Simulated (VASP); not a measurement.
**A VASP study of ZrS2 (r2SCAN): structure first, properties next**

How well does r2SCAN reproduce what experiment finds for ZrS2? The cell is relaxed first, and properties follow on it. The steps: relaxing cell and atoms (r2SCAN), density, ELF and potential (r2SCAN), bands along the symmetry lines (r2SCAN), total and projected DOS (r2SCAN), zone-centre phonons (r2SCAN), volume scan with r2SCAN and fit for r2SCAN. The start is a computed cell from the Materials Project.

Main program and level: VASP 6.6.1; r2SCAN; plane waves and PAW (Zr_sv, S).

**What experiment says.**

For ZrS2, trigonal layered 1T (bulk crystal), “High temperature equilibrium of 3D and 2D chalcogenide perovskites” (2022, arxiv:2212.01429) quotes earlier work: lattice constant a 3.663 Å [Literature value quoted for comparison; measurement temperature not given]; lattice constant c 5.821 Å [Literature value quoted for comparison; measurement temperature not given].

For ZrS2, 1T octahedral layered (bulk crystal), “Stress-Tuned Optical Transitions in Layered 1T-MX2 (M= Hf, Zr, Sn; X= S, Se) Crystals” (2022, arxiv:2210.12074) quotes earlier work: band gap (fundamental indirect gap, quoted from earlier experiment) 1.68 eV [Literature value; other experiments cited in the same table give 1.70 and 1.78 eV.].

For ZrS2, 1T trigonal (phase I) (commercial powder at ambient conditions), “Deviatoric stress-induced metallization, layer reconstruction and collapse of van der Waals bonded zirconium disulfide” (2024, pmc:11193816) gives, by Raman scattering, 532 nm: Raman mode (Eg in-plane) 248.8 cm⁻¹; Raman mode (A1g out-of-plane) 332.7 cm⁻¹ [Overlaps with a broad neighbouring peak at 312.7 cm-1].

## (1) Set-up

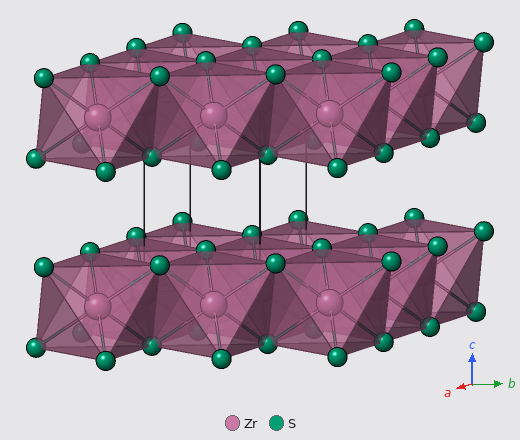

The starting structure, seen slightly off an axis (zirconium pink, sulfur teal). 2×2×1 cells are drawn. Some periodic images of atoms are drawn too.

Structure file:

```
Zr S
1.0
     3.69138    0.00000    0.00000
    -1.84569    3.19683    0.00000
     0.00000    0.00000    6.04108
Zr S
1 2
Direct
  0.00000 0.00000 0.00000
  0.66667 0.33333 0.76209
  0.33333 0.66667 0.23791
```

## (2) Relaxing cell and atoms (r2SCAN)

The start need not lie at this functional's minimum. ISIF = 3 frees volume, shape and positions, and EDIFFG sets the threshold on forces and stress at which the search stops. r2SCAN adds the kinetic-energy density, costs more than a GGA and is run with LASPH.

INCAR reads:

```
SYSTEM = ZrS2
PREC = Accurate
ENCUT = 400
EDIFF = 1E-06
NELM = 100
ISMEAR = 0
SIGMA = 0.05
LREAL = .FALSE.
ALGO = Normal
METAGGA = R2SCAN
LASPH = .TRUE.
NBANDS = 18
LORBIT = 11
LWAVE = .FALSE.
LCHARG = .FALSE.
KPAR = 2
IBRION = 2
NSW = 60
ISIF = 3
EDIFFG = -0.01
```

POSCAR reads:

```
ZrS2
1.0
    3.6913825498      0.0000000000      0.0000000000
   -1.8456912749      3.1968310632      0.0000000000
    0.0000000000      0.0000000000      6.0410770100
Zr S
1 2
Direct
    0.0000000000      0.0000000000      0.0000000000
    0.6666666700      0.3333333300      0.7620900300
    0.3333333300      0.6666666700      0.2379099700
```

KPOINTS reads:

```
Automatic mesh
0
Gamma
6 6 3
0 0 0
```

Potentials, in the order of the species: Zr_sv and S (PBE family, release 64).

Started as:

```
mpirun -np 2 vasp_std
```

Output:

```text
[banner, memory and clock lines left out]
running    2 mpi-ranks, on    1 nodes
 distrk:  each k-point on    1 cores,    2 groups
 distr:  one band on    1 cores,    1 groups

 POSCAR found type information on POSCAR ZrS
 POSCAR found :  2 types and       3 ions
|                                                                             |
|               ----> ADVICE to this user running VASP <----                  |
|                                                                             |
|     You enforced a specific xc type in the INCAR file but a different       |
|     [... a line on the potential file left out ...]
|     I HOPE YOU KNOW WHAT YOU ARE DOING!                                     |
|                                                                             |

 LDA part: xc-table for (None), standard interpolation
 POSCAR, INCAR and KPOINTS ok, starting setup
 FFT: planning ... GRIDC
 FFT: planning ... GRID_SOFT
 FFT: planning ... GRID
 WAVECAR not read
 entering main loop
       N       E                     dE             d eps       ncg     rms          rms(c)
DAV:   1     0.113113119104E+03    0.11311E+03   -0.10617E+04   612   0.102E+03
DAV:   2    -0.451475352842E+02   -0.15826E+03   -0.15495E+03   804   0.264E+02
DAV:   3    -0.541456055654E+02   -0.89981E+01   -0.89618E+01   994   0.560E+01
DAV:   4    -0.543592758493E+02   -0.21367E+00   -0.21315E+00   866   0.804E+00
DAV:   5    -0.543661899002E+02   -0.69141E-02   -0.69103E-02   926   0.122E+00    0.173E+01
DAV:   6    -0.441333521729E+02    0.10233E+02   -0.71374E+00   818   0.193E+01    0.804E+00
DAV:   7    -0.441154940878E+02    0.17858E-01   -0.79269E-01   802   0.590E+00    0.392E+00
DAV:   8    -0.441528433363E+02   -0.37349E-01   -0.14783E-01   834   0.222E+00    0.855E-01
DAV:   9    -0.441547635699E+02   -0.19202E-02   -0.22784E-02   782   0.958E-01    0.517E-01
DAV:  10    -0.441554917292E+02   -0.72816E-03   -0.19947E-03   896   0.311E-01    0.262E-01
DAV:  11    -0.441556070927E+02   -0.11536E-03   -0.63592E-04   734   0.178E-01    0.753E-02
DAV:  12    -0.441556449286E+02   -0.37836E-04   -0.75899E-05   682   0.644E-02    0.280E-02
DAV:  13    -0.441556478199E+02   -0.28913E-05   -0.82781E-06   822   0.205E-02    0.107E-02
DAV:  14    -0.441556478931E+02   -0.73181E-07   -0.10143E-06   540   0.812E-03
   1 F= -.44155648E+02 E0= -.44155648E+02  d E =-.441556E+02
 curvature:   0.00 expect dE= 0.000E+00 dE for cont linesearch  0.000E+00
 trial: gam= 0.00000 g(F)=  0.465E-04 g(S)=  0.196E-04 ort = 0.000E+00 (trialstep = 0.100E+01)
 search vector abs. value=  0.661E-04
 bond charge predicted
       N       E                     dE             d eps       ncg     rms          rms(c)
DAV:   1    -0.441557226673E+02   -0.74847E-04   -0.61826E-03   656   0.606E-01    0.115E-01
DAV:   2    -0.441556736462E+02    0.49021E-04   -0.33862E-04   676   0.149E-01    0.462E-02
DAV:   3    -0.441556529204E+02    0.20726E-04   -0.64368E-05   828   0.578E-02    0.921E-03
DAV:   4    -0.441556546661E+02   -0.17457E-05   -0.70102E-06   898   0.154E-02    0.599E-03
DAV:   5    -0.441556567304E+02   -0.20643E-05   -0.76667E-07   404   0.569E-03    0.273E-03
DAV:   6    -0.441556580733E+02   -0.13428E-05   -0.11699E-06   508   0.514E-03    0.163E-03
DAV:   7    -0.441556581359E+02   -0.62677E-07   -0.23313E-07   336   0.242E-03
   2 F= -.44155658E+02 E0= -.44155658E+02  d E =-.102428E-04
[... from here on, the cycles between the ionic steps are left out ...]
   3 F= -.44155668E+02 E0= -.44155668E+02  d E =-.204559E-04
   4 F= -.44155693E+02 E0= -.44155693E+02  d E =-.246395E-04
   5 F= -.44155732E+02 E0= -.44155732E+02  d E =-.638347E-04
   6 F= -.44155646E+02 E0= -.44155646E+02  d E =0.219594E-04
   7 F= -.44155729E+02 E0= -.44155729E+02  d E =-.607342E-04
   8 F= -.44155751E+02 E0= -.44155751E+02  d E =-.217967E-04
   9 F= -.44155748E+02 E0= -.44155748E+02  d E =-.186107E-04
  10 F= -.44155754E+02 E0= -.44155754E+02  d E =-.248060E-04
  11 F= -.44155760E+02 E0= -.44155760E+02  d E =-.309496E-04
 curvature:  -3.08 expect dE=-0.142E-03 dE for cont linesearch -0.418E-06
 trial: gam= 0.23515 g(F)=  0.108E-05 g(S)=  0.449E-04 ort = 0.666E-05 (trialstep = 0.370E+00)
 search vector abs. value=  0.672E-04
 bond charge predicted
       N       E                     dE             d eps       ncg     rms          rms(c)
DAV:   1    -0.441557909534E+02   -0.30927E-04   -0.10050E-03   616   0.233E-01    0.263E-02
DAV:   2    -0.441557768531E+02    0.14100E-04   -0.49032E-05   684   0.462E-02    0.123E-02
DAV:   3    -0.441557757117E+02    0.11414E-05   -0.51954E-06   812   0.144E-02    0.573E-03
DAV:   4    -0.441557755078E+02    0.20391E-06   -0.11764E-06   368   0.859E-03
  12 F= -.44155776E+02 E0= -.44155776E+02  d E =-.154751E-04
 ZBRENT: can't locate minimum, use default step
 trial-energy change:   -0.000015  1 .order   -0.000016   -0.000018   -0.000014
 step:   1.4805(harm=  1.8399)  dis= 0.00027  next Energy=   -44.155804 (dE=-0.437E-04)
 reached required accuracy - stopping structural energy minimisation
```

Run time: 4.1 min. Hardware: 2 MPI ranks of AMD EPYC 7R43, shared host; peak memory 0.27 GiB; 8.2 min of CPU time.

The logs omit lines about the potential files and the build; timing stands in the text.

OUTCAR, selected parts (step 2):

```text
ion  position               nearest neighbor table
   1  0.000  0.000  0.000-   2 2.57   3 2.57   3 2.57   2 2.57   2 2.57   3 2.57
   2  0.667  0.333  0.762-   1 2.57   1 2.57   1 2.57
   3  0.333  0.667  0.238-   1 2.57   1 2.57   1 2.57

  LATTYP: Found a hexagonal cell.
 ALAT       =     3.6913825498
 C/A-ratio  =     1.6365350728

 Subroutine GETGRP returns: Found 12 space group operations
 (whereof 12 operations were pure point group operations)

The static configuration has the point symmetry D_3d.

 Found     17 irreducible k-points:

   k-points           NKPTS =     17   k-points in BZ     NKDIM =     17   number of bands    NBANDS=     18

   dimension x,y,z NGX =    24 NGY =   24 NGZ =   40
   dimension x,y,z NGXF=    48 NGYF=   48 NGZF=   80

   ENCUT  =  400.0 eV  29.40 Ry    5.42 a.u.   6.02  6.02  9.85*2*pi/ulx,y,z

   NELECT =      24.0000    total number of electrons

 k-points in reciprocal lattice and weights: Automatic mesh
   0.00000000  0.00000000  0.00000000       0.009
   0.16666667 -0.00000000  0.00000000       0.056
   0.33333333 -0.00000000  0.00000000       0.056
   0.50000000 -0.00000000  0.00000000       0.028
   0.16666667  0.16666667  0.00000000       0.056
   0.33333333  0.16666667  0.00000000       0.111
   0.33333333  0.33333333  0.00000000       0.019
   0.00000000  0.00000000  0.33333333       0.019
   0.16666667 -0.00000000  0.33333333       0.056
[...]
-0.16666667  0.50000000  0.33333333       0.111
   0.33333333  0.33333333  0.33333333       0.037

 average (electrostatic) potential at core
       1 -85.3626       2 -89.2733       3 -89.2733

 E-fermi :   4.1155

 k-point     1 :       0.0000    0.0000    0.0000
  band No.  band energies     occupation
    ...
      8       0.9635      2.00000
      9       0.9635      2.00000
     10       3.7435      2.00000
     11       3.7435      2.00000
     12       3.7897      2.00000
     13       5.7583      0.00000
     14       5.7583      0.00000
     15       6.6646      0.00000
     16       9.2188      0.00000
     17       9.2188      0.00000
    ...

 k-point     2 :       0.1667   -0.0000    0.0000
  band No.  band energies     occupation
    ...
      8       0.7534      2.00000
      9       1.1192      2.00000
     10       2.3517      2.00000
     11       3.1753      2.00000
     12       3.8076      2.00000
     13       5.8266      0.00000
     14       6.4698      0.00000
     15       6.9431      0.00000
     16       8.8098      0.00000
     17       9.1503      0.00000
    ...

 k-point     3 :       0.3333   -0.0000    0.0000
  band No.  band energies     occupation
    ...
      8       0.8865      2.00000
      9       1.0296      2.00000
     10       1.3095      2.00000
     11       2.6790      2.00000
     12       2.9575      2.00000
     13       5.5241      0.00000
     14       7.2053      0.00000
     15       7.5590      0.00000
     16       9.5246      0.00000
     17       9.5477      0.00000
    ...

  Total       -0.0226611     -0.0226611      0.0226206      0.0000000      0.0000000      0.0000000
  in kB       -0.5071911     -0.5071911      0.5062827      0.0000000      0.0000000      0.0000000
  external PRESSURE =      -0.1693665 kB  Pullay stress =       0.0000000 kB

  energy-cutoff  :      400.00
  volume of cell :       71.58
      direct lattice vectors                 reciprocal lattice vectors
     3.693093822 -0.000000000 -0.000000000     0.270775682  0.156332413 -0.000000000
    -1.846546911  3.198313068  0.000000000     0.000000000  0.312664826 -0.000000000
     0.000000000  0.000000000  6.060514106     0.000000000 -0.000000000  0.165002504

 POSITION                                       TOTAL-FORCE (eV/Angst)
 -----------------------------------------------------------------------------------
      0.00000      0.00000      0.00000         0.000000     -0.000000      0.000000
      1.84655      1.06610      4.62578        -0.000000     -0.000000     -0.002012
     -0.00000      2.13221      1.43473         0.000000      0.000000      0.002012
 -----------------------------------------------------------------------------------
    total drift:                               -0.000000     -0.000000     -0.000000

  FREE ENERGIE OF THE ION-ELECTRON SYSTEM (eV)
  ---------------------------------------------------
  free  energy   TOTEN  =       -44.1557755078 eV

  energy  without entropy=      -44.1557755078  energy(sigma->0) =      -44.15577551

 reached required accuracy - stopping structural energy minimisation

 total charge
# of ion       s       p       d       tot
------------------------------------------
    1        2.164   6.024   1.366   9.554
    2        1.333   2.446   0.000   3.778
    3        1.333   2.446   0.000   3.778
--------------------------------------------------
tot          4.830  10.915   1.366  17.110

[... 3 further parts left out ...]
```

The gap is read on the k-mesh alone, so it is an upper bound where the band edges lie off the mesh. The bonds form layers, held to each other by dispersion, which r2SCAN holds only at short range, so the spacing between them may come out too wide. The PAW data sets were made with PBE, which is usual practice but a small mismatch for other functionals. The run keeps the 12 symmetry operations of its start, so it cannot find a distortion of lower symmetry.

Relaxation path:

```csv
step,energy less that of the first step (eV),largest force (eV/Å),pressure (GPa),volume (Å³)
1,0.0000,0.0219,-0.04,71.29
2,0.0000,0.0017,0.10,71.22
3,0.0000,0.0080,0.06,71.25
4,0.0000,0.0037,0.06,71.29
5,-0.0001,0.0093,0.09,71.40
6,0.0000,0.0340,0.08,71.64
7,-0.0001,0.0161,0.06,71.47
8,-0.0001,0.0096,0.03,71.52
9,-0.0001,0.0075,-0.08,71.69
10,-0.0001,0.0037,-0.10,71.65
11,-0.0001,0.0033,-0.03,71.59
12,-0.0001,0.0020,-0.02,71.58
```

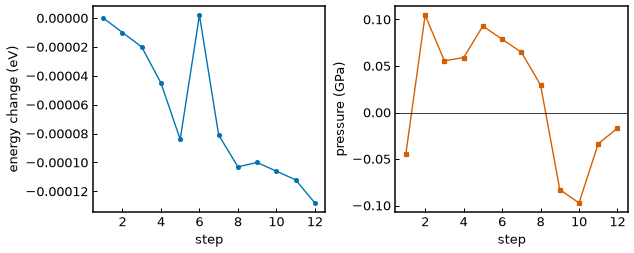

Energy and pressure along the relaxation.

| conventional cell, symmetrised | before | after | change |
| --- | --- | --- | --- |
| a (Å) | 3.691 | 3.693 | +0.0 % |
| b (Å) | 3.691 | 3.693 | +0.0 % |
| c (Å) | 6.041 | 6.061 | +0.3 % |
| volume (Å³/atom) | 23.76 | 23.86 | +0.4 % |

Final coordinates:

```xyz
3
Lattice="3.6931 0.0000 0.0000 -1.8465 3.1983 0.0000 0.0000 0.0000 6.0605" Properties=species:S:1:pos:R:3 pbc="T T T"
Zr    0.0000    0.0000    0.0000
S     1.8465    1.0661    4.6258
S     0.0000    2.1322    1.4347
```

A gap read on the k-mesh alone can miss the band edges.

Numbers from this step:

* electrons: 24
* bands: 18
* irreducible k points: 17
* symmetry operations: 12
* free energy (TOTEN): -44.16 eV
* Fermi energy: 4.115 eV
* pressure: -0.01694 GPa
* metallic: no
* valence top at k: 0.1667, 0, 0
* conduction bottom at k: 0.5, 0, 0.3333
* least direct gap at k: 0, 0, 0
* SCF cycles over all ionic steps: 74
* gap on the k-mesh: 1.447 eV
* least direct gap on the k-mesh: 1.969 eV

It ends with a largest force of 0.002 eV/Å and a pressure of -0.02 GPa.

[end of part 1 of 5]

[Lines on the potential files, build, host, timing and source positions are cut from VASP's logs without a mark.]

[Logs are printed without paths, hosts, clocks, repeated set-up lines and the standing remarks that a program may print on its own settings, such as how far it seeks lower states.]

[Hosts, paths, dates, database ids (printed as entryN), source tags and the programs' standing remarks are cut or masked in the printed files.]

[A measured line is paired with the nearest computed mode of its activity, which favours agreement.]

[In band tables of VASP the shares of atoms and orbitals are scaled to a sum of 1 inside the atoms' spheres.]
